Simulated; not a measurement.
**The substitutional impurity I_O in MgO (Fm-3m) at charge −1**

Wanted: the geometry of I_O at charge −1 in MgO (Fm-3m), and the states that it brings. We take a cell of 54 host atoms with 1 O taken out and 1 I put in.

Method: plane-wave PAW DFT, r2SCAN; relaxation and single points of a defect supercell at fixed charge in a uniform background.

### 1. Set-up

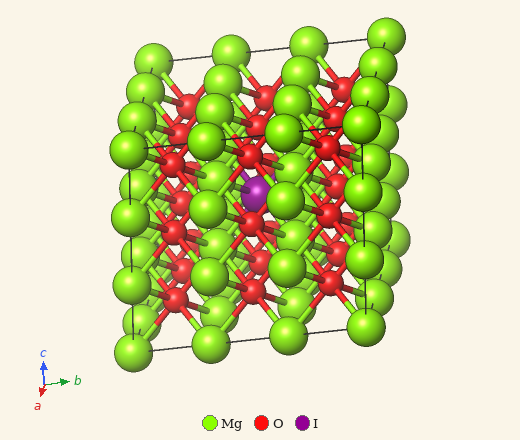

The cell as given, slightly off an axis (magnesium green, oxygen red, iodine purple). Bonds to atoms that aren't drawn are left out. Some periodic images of atoms are drawn too.

The cell holds 54 atoms: 27 Mg, 26 O and 1 I. Cell: a = 8.925 Å, b = 8.925 Å, c = 8.925 Å, α = 60.0°, β = 60.0°, γ = 60.0°. It derives from MgO (space group Fm-3m). Nearest the centre at fractional (0.500, 0.500, 0.500): I28 at 0.00 Å, Mg47 at 2.10 Å, Mg51 at 2.10 Å, Mg35 at 2.10 Å, Mg45 at 2.10 Å, Mg29 at 2.10 Å, Mg33 at 2.10 Å, O30 at 2.98 Å. The cell carries charge −1.

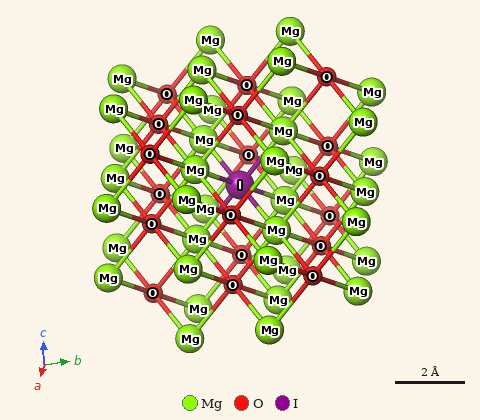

The atoms within 5 Å of the centre.

Known beforehand: the electronic dielectric constant, 3.24, and the static one, 10.37, from a response run on this crystal (DFPT, PBEsol) at that run's own cell.

The cell's shortest repeat is 8.9 Å.

### 2. Geometry, r2SCAN

Each atom starts 0.05 Å or so off its site in a random direction: a symmetric start keeps its symmetry, and would miss off-centre moves and Jahn–Teller distortions. Forces are taken at one point at (¼, ¼, ¼). The cell holds 1 electron more than the neutral one, with a uniform background that keeps it neutral on the whole.

Contents of qm1.relax/input.yaml:

```yaml
crystal:
  lattice:
    - [0.0, 6.31124291, 6.31124291]
    - [6.31124291, 0.0, 6.31124291]
    - [6.31124291, 6.31124291, 0.0]
  atoms:
    - { symbol: Mg, position: [0.0, 0.0, 0.0] }
    - { symbol: O, position: [0.16666667, 0.16666667, 0.16666667] }
    - { symbol: Mg, position: [0.0, 0.0, 0.33333333] }
    - { symbol: O, position: [0.16666667, 0.16666667, 0.5] }
    - { symbol: Mg, position: [0.0, 0.0, 0.66666667] }
    - { symbol: O, position: [0.16666667, 0.16666667, 0.83333333] }
    - { symbol: Mg, position: [0.0, 0.33333333, 0.0] }
    - { symbol: O, position: [0.16666667, 0.5, 0.16666667] }
    - { symbol: Mg, position: [0.0, 0.33333333, 0.33333333] }
    - { symbol: O, position: [0.16666667, 0.5, 0.5] }
    - { symbol: Mg, position: [0.0, 0.33333333, 0.66666667] }
    - { symbol: O, position: [0.16666667, 0.5, 0.83333333] }
    - { symbol: Mg, position: [0.0, 0.66666667, 0.0] }
    - { symbol: O, position: [0.16666667, 0.83333333, 0.16666667] }
    - { symbol: Mg, position: [0.0, 0.66666667, 0.33333333] }
    - { symbol: O, position: [0.16666667, 0.83333333, 0.5] }
    - { symbol: Mg, position: [0.0, 0.66666667, 0.66666667] }
    - { symbol: O, position: [0.16666667, 0.83333333, 0.83333333] }
    - { symbol: Mg, position: [0.33333333, 0.0, 0.0] }
    - { symbol: O, position: [0.5, 0.16666667, 0.16666667] }
    - { symbol: Mg, position: [0.33333333, 0.0, 0.33333333] }
    - { symbol: O, position: [0.5, 0.16666667, 0.5] }
    - { symbol: Mg, position: [0.33333333, 0.0, 0.66666667] }
    - { symbol: O, position: [0.5, 0.16666667, 0.83333333] }
    - { symbol: Mg, position: [0.33333333, 0.33333333, 0.0] }
    - { symbol: O, position: [0.5, 0.5, 0.16666667] }
    - { symbol: Mg, position: [0.33333333, 0.33333333, 0.33333333] }
    - { symbol: I, position: [0.5, 0.5, 0.5] }
    - { symbol: Mg, position: [0.33333333, 0.33333333, 0.66666667] }
    - { symbol: O, position: [0.5, 0.5, 0.83333333] }
    - { symbol: Mg, position: [0.33333333, 0.66666667, 0.0] }
    - { symbol: O, position: [0.5, 0.83333333, 0.16666667] }
    - { symbol: Mg, position: [0.33333333, 0.66666667, 0.33333333] }
    - { symbol: O, position: [0.5, 0.83333333, 0.5] }
    - { symbol: Mg, position: [0.33333333, 0.66666667, 0.66666667] }
    - { symbol: O, position: [0.5, 0.83333333, 0.83333333] }
    - { symbol: Mg, position: [0.66666667, 0.0, 0.0] }
    - { symbol: O, position: [0.83333333, 0.16666667, 0.16666667] }
    - { symbol: Mg, position: [0.66666667, 0.0, 0.33333333] }
    - { symbol: O, position: [0.83333333, 0.16666667, 0.5] }
    - { symbol: Mg, position: [0.66666667, 0.0, 0.66666667] }
    - { symbol: O, position: [0.83333333, 0.16666667, 0.83333333] }
    - { symbol: Mg, position: [0.66666667, 0.33333333, 0.0] }
    - { symbol: O, position: [0.83333333, 0.5, 0.16666667] }
    - { symbol: Mg, position: [0.66666667, 0.33333333, 0.33333333] }
    - { symbol: O, position: [0.83333333, 0.5, 0.5] }
    - { symbol: Mg, position: [0.66666667, 0.33333333, 0.66666667] }
    - { symbol: O, position: [0.83333333, 0.5, 0.83333333] }
    - { symbol: Mg, position: [0.66666667, 0.66666667, 0.0] }
    - { symbol: O, position: [0.83333333, 0.83333333, 0.16666667] }
    - { symbol: Mg, position: [0.66666667, 0.66666667, 0.33333333] }
    - { symbol: O, position: [0.83333333, 0.83333333, 0.5] }
    - { symbol: Mg, position: [0.66666667, 0.66666667, 0.66666667] }
    - { symbol: O, position: [0.83333333, 0.83333333, 0.83333333] }
  host:
    repeats: [3, 3, 3]
    atoms:
      - { symbol: Mg, position: [0.0, 0.0, 0.0] }
      - { symbol: O, position: [0.5, 0.5, 0.5] }
total_charge: -1
basis:
  ecutwfc: 500
  xc_grid: 2
hamiltonian:
  xc: r2scan
  pseudopotentials: { kind: paw, paw: { folder: soft_1 } }
kpoints:
  mp_grid: { grid: [1, 1, 1], shift: [0.25, 0.25, 0.25] }
scf:
  occupations: { method: fixed }
  max_iter: 60
output:
  forces: true
  charged_corrections:
    epsilon: 3.24
    static_epsilon: 10.37
    defect_position: [0.5, 0.5, 0.5]
relax:
  f_tol: 0.02
  max_steps: 80
  random_displacement: { amplitude: 0.05, seed: 2 }
checkpoint:
  write: "../qm1.relax.run"
  compress: false
  write_wavefunctions: true
  write_every: 100000
```

The run is started by

```console
$ dft run input.yaml --threads 4 --pin off --max-ram 7536MiB --backend cpu --events-out ev --progress --plain --runs-dir out
```

Numbers of over 12 decimals in the logs are rounded to 6 here.

Log:

```text
[... repeated set-up lines and file paths are left out, and long positions are rounded to six places ...]
Engine: dft, aarch64-unknown-linux-gnu
Pseudopotentials: kind: paw
Pseudopotential: Mg, paw, valence charge 10, recommended cutoff 500 eV (meta_gga), soft_1/Mg.paw
Pseudopotential: O, paw, valence charge 6, recommended cutoff 500 eV (meta_gga), soft_1/O.paw
Pseudopotential: I, paw, valence charge 17, recommended cutoff 500 eV (meta_gga), soft_1/I.paw
Functional definition: r2SCAN
  parameter k0 = 0.174
  parameter k1 = 0.065
  parameter a1 = 4.9479
  exchange = r2scan_x(k0 = k0, k1 = k1, a1 = a1)
  correlation = r2scan_c
Crystal: 54 atoms, lattice volume = 502.776 Å³
Basis set: ecut = 500 eV, 12675 PW (Γ), exchange–correlation on 144×144×144 points (8 copies of the dense FFT grid, shifted against one another)
Bands: 276, of which v1, the nominal top of the filled ones, is band 222 counted from 1 (221 counted from 0)
Symmetry: 1 space group operations
k-points: 1
Non-local potential: Mg, projectors of the file, l = 0: 3, l = 1: 2, l = 2: 1
Non-local potential: O, projectors of the file, l = 0: 2, l = 1: 2, l = 2: 1
Non-local potential: I, projectors of the file, l = 0: 2, l = 1: 2, l = 2: 2, l = 3: 1
PAW form: soft (Blöchl's): semilocal exchange-correlation on the pseudo side does not see the compensation charge
PAW frozen core: Mg, regenerated for the run's functional (the file was generated under x = pbe(κ = 0.804, μ = 0.219515), c = pbe(β = 0.066725))
PAW frozen core: O, regenerated for the run's functional (the file was generated under x = pbe(κ = 0.804, μ = 0.219515), c = pbe(β = 0.066725))
PAW frozen core: I, regenerated for the run's functional (the file was generated under x = pbe(κ = 0.804, μ = 0.219515), c = pbe(β = 0.066725))
PAW one-centre angular grid: Mg, 302 points (default); XC on 224 Gauss nodes
PAW one-centre angular grid: O, 302 points (default); XC on 160 Gauss nodes
PAW one-centre angular grid: I, 590 points (default); XC on 160 Gauss nodes
Initial density: superposition of atomic densities (chi_scale 0.1, normalization cell, long waves kept (reshape's long-wave potential 0.08 eV rms))
Initial wavefunctions: pseudopotential atomic-orbital guess
Functional: x = r2scan, c = r2scan; τ floored in thin density (d = 2e-4 eV/Å³)
SCF iter   1: F=—  HF=-74364.748093 eV  |F-HF|=—  |Δ(HF+E_count)|=         —  Δρ=7.24e-2  dr2=1.40e1  dr2_τ=1.92e0  ethr=3.10e-3  ⟨swp⟩=7.0  Hψ=806  notcnv=0  defer=51
preconditioner: auto → Resta (q_TF=auto, 2.672 Å⁻¹)  ε∞=3.1  [insulator: Δε(μ)=1.133 eV  Ē_g=16.853 eV  n_scr=168 (ndim 8)  ℏωp=24.5 eV  f_vac=0.000  ε∞_Penn≈3.1]
SCF iter   2: F=—  HF=-74371.916737 eV  |F-HF|=—  |Δ(HF+E_count)|=    7.17e0  Δρ=3.71e-2  dr2=4.23e0  dr2_τ=2.16e-1  ethr=3.10e-3  ⟨swp⟩=3.0  Hψ=493  notcnv=0  defer=51
SCF iter   3: F=—  HF=-74375.180897 eV  |F-HF|=—  |Δ(HF+E_count)|=    3.26e0  Δρ=9.30e-3  dr2=2.23e-1  dr2_τ=3.21e-2  ethr=9.53e-4  ⟨swp⟩=4.0  Hψ=422  notcnv=0  defer=51
SCF iter   4: F=—  HF=-74375.356810 eV  |F-HF|=—  |Δ(HF+E_count)|=   1.76e-1  Δρ=3.24e-3  dr2=4.51e-2  dr2_τ=5.54e-3  ethr=5.02e-5  ⟨swp⟩=2.0  Hψ=388  notcnv=0  defer=51
SCF iter   5: F=—  HF=-74375.352727 eV  |F-HF|=—  |Δ(HF+E_count)|=   4.08e-3  Δρ=7.39e-4  dr2=1.58e-3  dr2_τ=1.44e-4  ethr=1.02e-5  ⟨swp⟩=3.0  Hψ=343  notcnv=0  defer=52
SCF iter   6: F=—  HF=-74375.355641 eV  |F-HF|=—  |Δ(HF+E_count)|=   2.91e-3  Δρ=2.95e-4  dr2=3.35e-4  dr2_τ=3.67e-5  ethr=3.56e-7  ⟨swp⟩=3.0  Hψ=469  notcnv=0  defer=52
SCF iter   7: F=-74375.355643 eV  HF=-74375.355636 eV  |F-HF|=7.49e-6  |Δ(HF+E_count)|=   5.75e-6  Δρ=5.85e-5  dr2=8.88e-6  dr2_τ=1.21e-6  ethr=2.25e-9  ⟨swp⟩=5.0  Hψ=1038  notcnv=0
SCF 1 converged in 7 iterations: F = -74375.355643 eV  dr2 = 8.88e-6
  greatest PAW one-centre occupation: 1.000 electrons in one spin orbital (limit 2), on the Mg atom at site 24 (counted from 0), in its partial waves of l = 0
relax step   1: F+E_penalty+E_count = -74375.35564319 eV  Δ(F+E_penalty+E_count) = +0.000e0 eV  max|allowed force component| = 1.216e1 eV/Å  Δτ_max = 0.0000 Å  (7 SCF iters, dr2 threshold 1.00e-5 eV, accepted)
[... the SCF cycles and remarks between the steps are left out from here to the last step ...]
relax step   2: F+E_penalty+E_count = -74383.25270100 eV  Δ(F+E_penalty+E_count) = -7.897e0 eV  max|allowed force component| = 4.341e0 eV/Å  Δτ_max = 0.1948 Å  (6 SCF iters, dr2 threshold 1.00e-4 eV, accepted)
relax step   3: F+E_penalty+E_count = -74385.13668344 eV  Δ(F+E_penalty+E_count) = -1.884e0 eV  max|allowed force component| = 6.189e-1 eV/Å  Δτ_max = 0.1281 Å  (6 SCF iters, dr2 threshold 1.00e-4 eV, accepted)
relax step   4: F+E_penalty+E_count = -74385.29972304 eV  Δ(F+E_penalty+E_count) = -1.630e-1 eV  max|allowed force component| = 1.373e-1 eV/Å  Δτ_max = 0.0484 Å  (6 SCF iters, dr2 threshold 2.39e-5 eV, accepted)
relax step   5: F+E_penalty+E_count = -74385.31077953 eV  Δ(F+E_penalty+E_count) = -1.106e-2 eV  max|allowed force component| = 2.157e-2 eV/Å  Δτ_max = 0.0115 Å  (5 SCF iters, dr2 threshold 1.18e-6 eV, accepted)
SCF iter   1: F=—  HF=-74385.310370 eV  |F-HF|=—  |Δ(HF+E_count)|=         —  Δρ=1.43e-4  dr2=5.70e-5  dr2_τ=5.52e-4  ethr=7.39e-8  ⟨swp⟩=5.0  Hψ=574  notcnv=0  defer=50
SCF iter   2: F=—  HF=-74385.310937 eV  |F-HF|=—  |Δ(HF+E_count)|=   5.67e-4  Δρ=7.76e-5  dr2=1.60e-5  dr2_τ=1.44e-6  ethr=1.28e-8  ⟨swp⟩=2.0  Hψ=405  notcnv=0  defer=50
SCF iter   3: F=—  HF=-74385.310942 eV  |F-HF|=—  |Δ(HF+E_count)|=   5.45e-6  Δρ=1.20e-5  dr2=3.64e-7  dr2_τ=1.15e-7  ethr=3.61e-9  ⟨swp⟩=2.0  Hψ=453  notcnv=0  defer=50
SCF iter   4: F=-74385.310943 eV  HF=-74385.310943 eV  |F-HF|=3.20e-8  |Δ(HF+E_count)|=   3.82e-7  Δρ=5.05e-6  dr2=5.84e-8  dr2_τ=6.92e-9  ethr=2.25e-11  ⟨swp⟩=5.0  Hψ=908  notcnv=0
SCF 6 converged in 4 iterations: F = -74385.310943 eV  dr2 = 5.84e-8
relax step   6: F+E_penalty+E_count = -74385.31094256 eV  Δ(F+E_penalty+E_count) = -1.630e-4 eV  max|allowed force component| = 4.397e-3 eV/Å  Δτ_max = 0.0014 Å  (4 SCF iters, accepted)
NSCF: frozen V_eff on 1 k-points
the band table was solved once a step of the walk had ended and its energy, with any forces and stress, was formed, with the checks that follow a solve (1164 applications of the Hamiltonian). They found nothing against the state; [...]
iter 1 solved again at ethr=1.32e-11 eV; its pass at ethr=3.10e-3 eV (dr2=5.85e-8 eV) is discarded
SCF iter   1: F=—  HF=-74385.310943 eV  |F-HF|=—  |Δ(HF+E_count)|=         —  Δρ=5.05e-6  dr2=5.84e-8  dr2_τ=6.92e-9  ethr=1.32e-11  ⟨swp⟩=1.0  Hψ=768  notcnv=0
SCF iter   2: F=-74385.310943 eV  HF=-74385.310943 eV  |F-HF|=1.19e-8  |Δ(HF+E_count)|=   2.98e-8  Δρ=2.73e-6  dr2=1.85e-8  dr2_τ=1.44e-9  ethr=1.32e-11  ⟨swp⟩=3.0  Hψ=611  notcnv=0
SCF 7 converged in 2 iterations: F = -74385.310943 eV  dr2 = 1.85e-8
NSCF: frozen V_eff on 1 k-points
the band table was solved once a step of the walk had ended and its energy, with any forces and stress, was formed, with the checks that follow a solve (827 applications of the Hamiltonian). They found nothing against the state; [...]
SCF converged after 2 iterations
Free energy (F): -74385.310943 eV
Harris-Foulkes:  -74385.310943 eV  (|F-HF|=1.19e-8)
Internal energy: -74385.310943 eV  (E = F + TS)
E sigma→0 (E₀):  -74385.310943 eV
Fermi energy:    14.591637 eV
--- Per-component energies (eV) ---
  E_band       = -8473.779745
  E_kinetic    = 6653.524383
  E_local      = -46484.667990  (includes V_loc(G=0)·N_el)
  E_nonlocal   = 6739.017930
  E_hartree    = 15669.849706
  E_xc         = -2720.399185
  E_vxc        = -3891.553347  (∫ρ·V_xc dr)
  E_paw        = -17309.201886  (= ΣΔE_a)
  E_vpaw       = -3076.098959  (= ΣTr[D̂ρ^β])
  E_aug_tail   = 0.006282  (compensation charges beyond the density's cutoff)
  E_vtau       = 246.291717  (kinetic-family band-sum trace: ∫τ·v_τ [+ j·A + Jᵃ·Aᵃ] dr)
  E_ewald      = -36931.975184
  E_core_change = -1.464997  (= ΣΔE_core)
  E_smearing   = -0.000000  (= −TS)
  E_closure    = 0.000000  (closes the sum)
  E_deformation_potential = -19.057543  (in the stress; not in F)
  Σ components = -74385.310943   (vs F -74385.310943, Δ=0.00e0)
--- Forces (eV/Å), atoms counted from 1 ---
  atom   1  Mg     0.00064408     0.00070650    -0.00002376
  atom   2  O      0.00115165     0.00064965     0.00090788
  [... 25 atoms left out ...]
  atom  28  I     -0.00004150     0.00025288     0.00054013
  atom  29  Mg     0.00237293     0.00209378    -0.00041385
  [... 3 atoms left out ...]
  atom  33  Mg     0.00187616     0.00060352     0.00180711
  atom  34  O     -0.00059374     0.00350447    -0.00113254
  atom  35  Mg     0.00106604    -0.00079491    -0.00145991
  [... 4 atoms left out ...]
  atom  40  O     -0.00071337     0.00188755     0.00012931
  [... 3 atoms left out ...]
  atom  44  O     -0.00128802     0.00079690     0.00240509
  atom  45  Mg     0.00062292     0.00167220     0.00206390
  [... 1 atom left out ...]
  atom  47  Mg    -0.00060960     0.00055767    -0.00122297
  [... 3 atoms left out ...]
  atom  51  Mg    -0.00111862    -0.00112981     0.00038902
  [... 3 atoms left out ...]
  max |Σ_I F_I| component: 4.30e-2 eV/Å
--- Charged-cell corrections in eV (Makov–Payne, q = -1.000 e, ε = 10.370) ---
  F (periodic)     = -74385.310943  (uncorrected; the corrections below are reported, never added to it)
  E_corr1          = +0.252188  (monopole, q²α_M/2εL)
  F Makov-Payne    = -74385.058755  (F + E_corr1; no measured alignment; for a localised charge, not one spread in a band: unchecked)
  no potential alignment in this run, which stands beside a crystal: run the host's input off dft write-host-input, and read the two finished runs by dft place-levels (neither reads a slab, a wire or a sheet, whose cell leaves a vacuum)
--- Band table (eV) ---
  k-point 0: bands = ["-66.8997", "-66.8993", "-66.8992", "-66.8990", [... 268 left out ...] "21.8722", "21.8723", "21.9688", "21.9688"]
--- Relaxed structure (6 steps of the walk, 6 accepted, 0 SCFs on fresh bases) ---
  F+E_penalty+E_count = -74385.31094256 eV   max|allowed force component| = 4.397e-3 eV/Å
  atoms:
    - { symbol: Mg, position: [-7.370190630960762e-5, 0.000470, 0.000534] }
    - { symbol: O, position: [0.166240, 0.166790, 0.166883] }
    [... 25 atoms left out ...]
    - { symbol: I, position: [0.499924, 0.500467, 0.500533] }
    - { symbol: Mg, position: [0.307917, 0.308466, 0.692511] }
    [... 3 atoms left out ...]
    - { symbol: Mg, position: [0.307911, 0.692441, 0.308532] }
    - { symbol: O, position: [0.499994, 0.837372, 0.500618] }
    - { symbol: Mg, position: [0.307973, 0.692470, 0.692546] }
    [... 4 atoms left out ...]
    - { symbol: O, position: [0.836881, 0.163526, 0.500551] }
    [... 3 atoms left out ...]
    - { symbol: O, position: [0.836876, 0.500477, 0.163601] }
    - { symbol: Mg, position: [0.691895, 0.308456, 0.308532] }
    [... 1 atom left out ...]
    - { symbol: Mg, position: [0.691924, 0.308516, 0.692551] }
    [... 3 atoms left out ...]
    - { symbol: Mg, position: [0.691931, 0.692477, 0.308587] }
    [... 3 atoms left out ...]
```

It took 75 s on 4 threads of Arm Neoverse V1, shared host; peak memory 1.6 GiB.

Relaxation path:

| step | energy less that of the first step (eV) | largest force component (eV/Å) |
| --- | --- | --- |
| 1 | 0.0000 | 12.1631 |
| 2 | -7.8971 | 4.3408 |
| 3 | -9.7810 | 0.6189 |
| 4 | -9.9441 | 0.1373 |
| 5 | -9.9551 | 0.0216 |
| 6 | -9.9553 | 0.0044 |

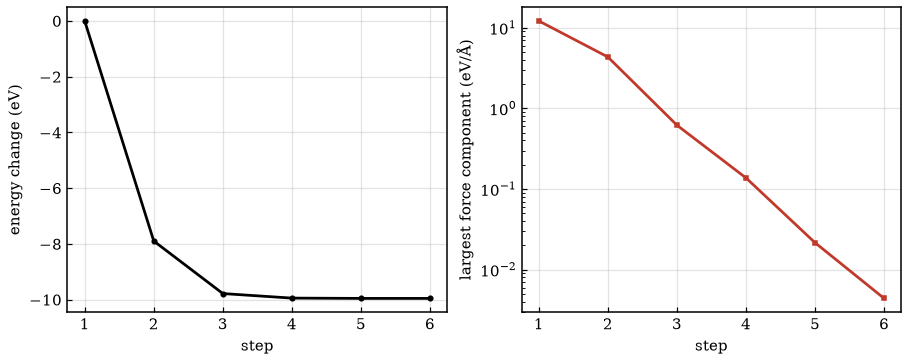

Energy and largest force along the relaxation.

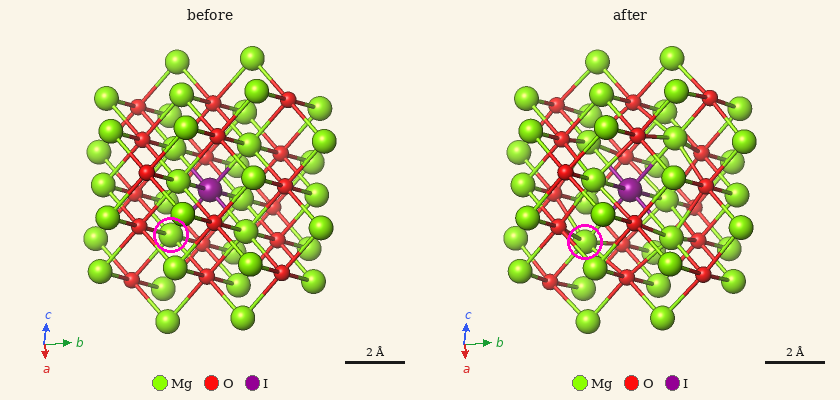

Before and after: the atoms that start within 5 Å of the centre. Mg45, which moves most, is ringed if it is among them.

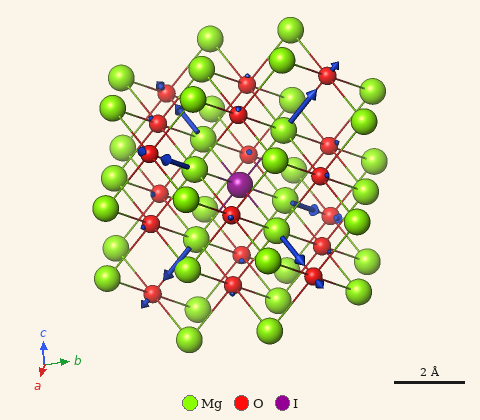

Displacements in the relaxation from the typed sites near the centre, exaggerated, the mean shift taken out; the longest in the cell stands for 0.32 Å.

The atoms that moved most (Å, from the sites as typed, ahead of the random displacement, the mean shift of all atoms taken out):

| atom | dx | dy | dz | length |
| --- | --- | --- | --- | --- |
| Mg45 | -0.320 | 0.000 | 0.000 | 0.320 |
| Mg33 | 0.000 | -0.320 | 0.000 | 0.320 |
| Mg29 | 0.000 | 0.000 | -0.320 | 0.320 |
| Mg51 | 0.000 | 0.000 | 0.320 | 0.320 |
| Mg47 | 0.000 | 0.320 | 0.000 | 0.320 |
| Mg35 | 0.320 | 0.000 | 0.000 | 0.320 |
| O38 | -0.086 | 0.000 | 0.000 | 0.086 |
| O14 | 0.000 | -0.086 | 0.000 | 0.086 |

The largest force component ends at 0.0044 eV/Å, within the tolerance of 0.02 eV/Å. The energy fell by 9.96 eV, counted from the randomly displaced start.

Neighbours of I28 at the end:

| atom | distance (Å) |
| --- | --- |
| Mg29 | 2.424 |
| Mg45 | 2.424 |
| Mg33 | 2.424 |
| Mg35 | 2.424 |
| Mg51 | 2.424 |
| Mg47 | 2.424 |
| O44 | 3.007 |
| O32 | 3.007 |
| O40 | 3.007 |
| O26 | 3.007 |
| O12 | 3.007 |
| O24 | 3.007 |
| O16 | 3.007 |
| O22 | 3.007 |
| O10 | 3.008 |
| O46 | 3.008 |

(Part 1 of 2 ends here.)

[Logs are printed without paths, hosts, clocks, repeated set-up lines and the standing remarks that a program may print on its own settings, such as how far it seeks lower states.]

[Hosts, paths, dates, database ids (printed as entryN), source tags and the programs' standing remarks are cut or masked in the printed files.]

[A defect's name tells the site on which it was built; relaxed atoms can leave that site.]

[For some hosts the program warned that the k-mesh of the response run may be too coarse for force constants and the static dielectric constant; such warnings are not shown here.]
